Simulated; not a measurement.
# Li (P6_3/mmc): scan of the energy under strain, by script

What does a strain cost in Li (P6_3/mmc)? Wanted for Li (P6_3/mmc): a scan of the energy under strain.

Program: an electronic-structure code through its Python package. Level of theory: DFT PBEsol, plane waves, PAW. These are calculated values, not measurements.

## 1. The system

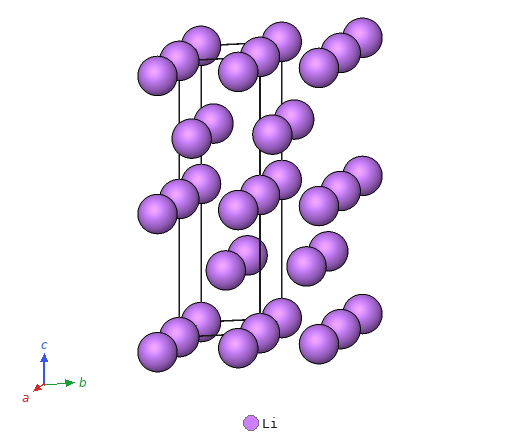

The structure that the script starts from, seen slightly off an axis (lithium purple). 2×2×1 cells are drawn. Atoms on cell faces are repeated.

The script holds or builds the structure itself.

## 2. The code

Input file strain.py:

```python
from dataclasses import dataclass
import warnings

import dft as az
import numpy as np


@dataclass
class Settings:
    occupations: str = "fermi_dirac"
    cutoff_ev: int = 520
    kgrid: tuple[int, ...] = (13, 13, 4)


opts = Settings()

VECTORS = np.array([
    [3.034386, 0.0, 0.0],
    [-1.517193, 2.627855, 0.0],
    [0.0, 0.0, 10.216208],
])
SITES = [
    ("Li", [0.0, 0.0, 0.0]),
    ("Li", [1 / 3, 2 / 3, 0.25]),
    ("Li", [0.0, 0.0, 0.5]),
    ("Li", [2 / 3, 1 / 3, 0.75]),
]


def on_lattice(cell):
    crystal = az.Crystal(lattice=az.Lattice.of(cell))
    for symbol, position in SITES:
        crystal = crystal.atom(symbol, position)
    return crystal


def main() -> None:
    warnings.simplefilter("ignore", az.DeckWarning)

    values = np.linspace(-0.05, 0.05, 7)
    energies = []
    for d in values:
        strain = np.diag([d, d, 0])
        cell = VECTORS @ (np.eye(3) + strain)
        calc = (
            on_lattice(cell).calculation()
            .functional(az.Functional.PBESOL)
            .occupations(opts.occupations, width=50 * az.meV)
            .basis(opts.cutoff_ev)
            .kpoints(*opts.kgrid)
        )
        r = calc.run().report
        energies.append(r["free_energy_ev"] / len(SITES))
        print(f"d = {d:+.4f}  F = {energies[-1]:.5f} eV/atom")
    energies = np.array(energies)

    for value, e in zip(values, energies):
        print(f"strain {value:7.3f}   E - Emin = {1000 * (e - energies.min()):9.3f} meV/atom")
    curvature = 2 * np.polyfit(values, energies, 3)[1]
    volume = abs(np.linalg.det(VECTORS)) / len(SITES)
    print(f"d2E/dd2 over the volume: {curvature / volume * 160.21766:.1f} GPa")


if __name__ == "__main__":
    main()
```

## 3. What the engine is handed

The engine receives this input (first run):

```yaml
crystal:
  lattice:
    - [2.8826666999999997, 0.0, 0.0]
    - [-1.4413333499999998, 2.4964622499999995, 0.0]
    - [0.0, 0.0, 10.216208]
  atoms:
    - { symbol: Li, position: [0.0, 0.0, 0.0] }
    - { symbol: Li, position: [0.3333333333333333, 0.6666666666666666, 0.25] }
    - { symbol: Li, position: [0.0, 0.0, 0.5] }
    - { symbol: Li, position: [0.6666666666666666, 0.3333333333333333, 0.75] }
basis:
  ecutwfc: 520.0
kpoints:
  mp_grid:
    grid: [13, 13, 4]
hamiltonian:
  xc: pbesol
scf:
  occupations:
    method: fermi_dirac
    width: 0.05
```

## 4. The run

The run is started by

```console
python strain.py
```

What it wrote:

```text
d = -0.0500  F = -202.98619 eV/atom
d = -0.0333  F = -202.99360 eV/atom
d = -0.0167  F = -202.99788 eV/atom
d = +0.0000  F = -202.99929 eV/atom
d = +0.0167  F = -202.99825 eV/atom
d = +0.0333  F = -202.99519 eV/atom
d = +0.0500  F = -202.99032 eV/atom
strain  -0.050   E - Emin =    13.106 meV/atom
strain  -0.033   E - Emin =     5.689 meV/atom
strain  -0.017   E - Emin =     1.410 meV/atom
strain   0.000   E - Emin =     0.000 meV/atom
strain   0.017   E - Emin =     1.048 meV/atom
strain   0.033   E - Emin =     4.101 meV/atom
strain   0.050   E - Emin =     8.972 meV/atom
d2E/dd2 over the volume: 69.5 GPa
```

Run time: 9.5 s. Hardware: 1 thread of Intel Xeon 6975P-C (Granite Rapids), shared host; peak memory 0.44 GiB.

## 5. What changed from run to run

The engine's inputs for some of the other runs:

Run 2, against run 1:

```diff
@@ -3,2 +3,2 @@
-    - [2.8826666999999997, 0.0, 0.0]
-    - [-1.4413333499999998, 2.4964622499999995, 0.0]
+    - [2.9332398, 0.0, 0.0]
+    - [-1.4666199, 2.5402598333333333, 0.0]
```

Run 6, against run 1:

```diff
@@ -3,2 +3,2 @@
-    - [2.8826666999999997, 0.0, 0.0]
-    - [-1.4413333499999998, 2.4964622499999995, 0.0]
+    - [3.1355321999999997, 0.0, 0.0]
+    - [-1.5677660999999998, 2.7154501666666664, 0.0]
```

Run 7, against run 1:

```diff
@@ -3,2 +3,2 @@
-    - [2.8826666999999997, 0.0, 0.0]
-    - [-1.4413333499999998, 2.4964622499999995, 0.0]
+    - [3.1861053000000004, 0.0, 0.0]
+    - [-1.5930526500000002, 2.75924775, 0.0]
```

## 6. The engine's runs

The 7 runs, in the order started:

```csv
run,strain,energy from run 4 (meV/atom),SCF cycles,CPU time (s)
1,-0.050,13.11,6,1.2
2,-0.033,5.69,6,1.2
3,-0.017,1.41,6,1.2
4,0.000,0.00,6,1.3
5,0.017,1.05,6,1.3
6,0.033,4.10,6,1.4
7,0.050,8.97,6,1.4
```

Energies are free energies F = E - TS of the smeared occupations. 

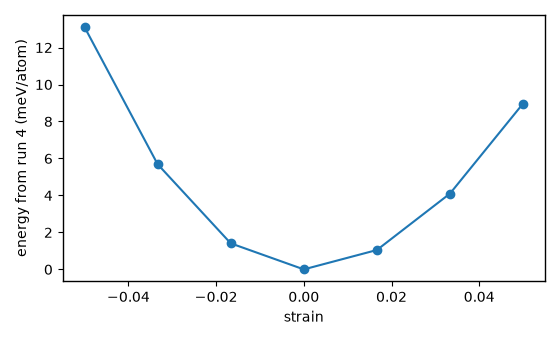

Energy against strain; lines join the points.

## 7. Summary of results

```
                  quantity           value
curvature under the strain        69.5 GPa
             runs compared               7
           range of energy  13.11 meV/atom
      lowest point, strain           0.000
```

**Reading.** Over the range the energy per atom spans 13.11 meV, and its second derivative over the volume is 69.5 GPa. What to keep in mind:
- The curvature belongs to this strain pattern and to the cell's stress; it equals a single elastic constant only for simple patterns.
- In a metal a curvature from energy changes of a few meV or less hangs on mesh and smearing, in size and even in sign.
- This isn't the structure that Li takes at ambient conditions.
- The ions keep their fractional positions (clamped ions).
